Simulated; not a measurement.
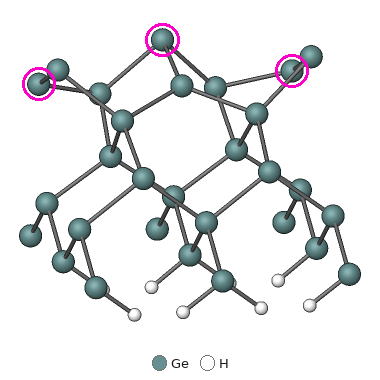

The system is a Ge(100) slab cut from the Fd-3m phase, its lower face capped with 8 H atoms (28 atoms in the cell); the picture shows the reference structure. Two atoms of the surface dimers are held at set heights. Coordinates scanned: (1) height of Ge17 above its place in the flat dimer; (2) height of Ge18 above its place in the flat dimer. Relaxed at each point: all atoms of the upper layers, but for the two heights. The grid has 7 × 7 points; 28 points were computed and 21 follow by symmetry. Points are written as (first, second). Energies: eV, counted from the lowest grid point. Method: DFT LDA, scalar-relativistic, plane waves, PAW. Settings: cutoff 420 eV, k-mesh 3×3×1, gaussian smearing 0.05 eV, no spin polarisation.

Range: height of Ge17 above its place in the flat dimer from −0.669 to 0.647 Å; height of Ge18 above its place in the flat dimer from −0.669 to 0.647 Å.

> What will the energy surface look like?

The lowest grid point is at (−0.453 Å, 0.647 Å). It lies on the edge of the grid, but the force there points inwards, so the minimum lies inside the range. Some other grid points that lie below all their computed neighbours, which need not make them true minima: (−0.453 Å, −0.453 Å) (0.066 eV higher); (0.000 Å, 0.000 Å) (0.225 eV higher). The highest grid point, (0.431 Å, 0.431 Å), lies 0.531 eV above the lowest.

| second ↓, first → | −0.669 | −0.453 | −0.226 | 0.000 | 0.216 | 0.431 | 0.647 |
| --- | --- | --- | --- | --- | --- | --- | --- |
| 0.647 | 0.093 | 0.000 | 0.353 | 0.450 | 0.163 | 0.110 | 0.162 |
| 0.431 | 0.367 | 0.303 | 0.323 | 0.389 | 0.457 | 0.531 | 0.110 |
| 0.216 | 0.365 | 0.300 | 0.295 | 0.316 | 0.314 | 0.457 | 0.163 |
| 0.000 | 0.324 | 0.335 | 0.277 | 0.225 | 0.316 | 0.389 | 0.450 |
| −0.226 | 0.180 | 0.090 | 0.294 | 0.277 | 0.295 | 0.323 | 0.353 |
| −0.453 | 0.151 | 0.066 | 0.090 | 0.335 | 0.300 | 0.303 | 0.000 |
| −0.669 | 0.228 | 0.151 | 0.180 | 0.324 | 0.365 | 0.367 | 0.093 |

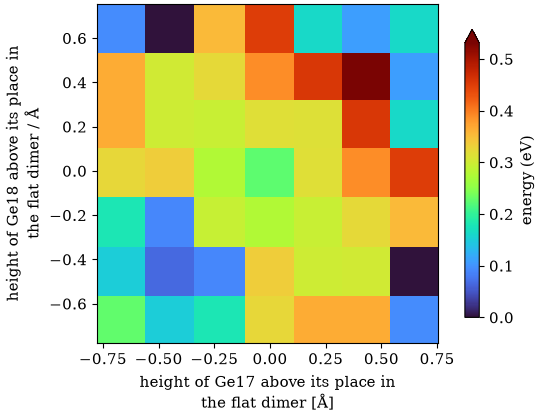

The picture shows one coloured cell a grid point, one colour for all values above the top of the scale.

Each point was launched as `dft run input.yaml --threads 4 --pin off --max-ram 12288MiB --backend cpu --events-out ev --progress --plain --runs-dir out`. The whole map (28 points run) took 38 min on 4 threads of Intel(R) Xeon(R) 6975P-C (Granite Rapids), with other jobs on the host.
